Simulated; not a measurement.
# Rh: thermal expansion from first principles

Rhodium (Rh), cubic, space group Fm3̄m (No. 225), with a = 3.793 Å. Computed with PBE+D3(BJ) phonons from the program in the quasi-harmonic approximation.

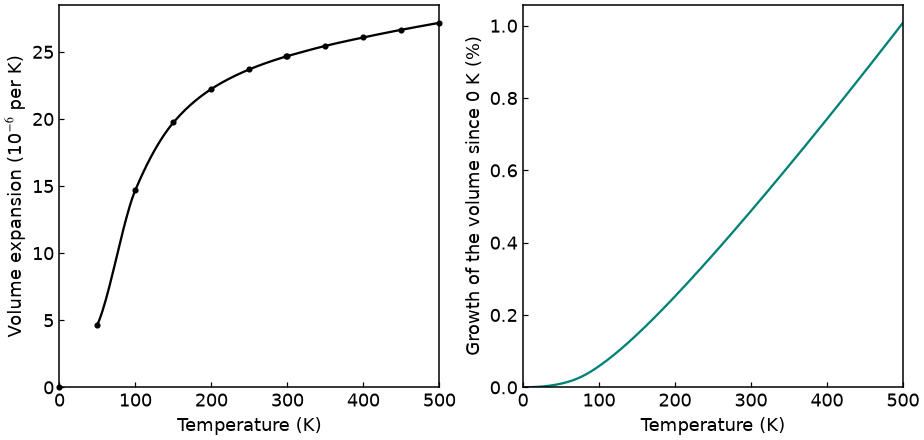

At 300 K the volume grows by 24.7 × 10⁻⁶ per kelvin, which is 8.2 × 10⁻⁶ for a length. From 0 to 500 K the volume grows by 1.01 % in all. These are quasi-harmonic values: phonons at several volumes, no other anharmonic effects.

The run (DFPT phonons and thermal expansion, PBE+D3(BJ), Rh, 1 atom, k-mesh 20×20×20, cutoff 487.2 eV, q-mesh 4×4×4) took 17 min on 4 threads of Arm Neoverse V1, shared host.
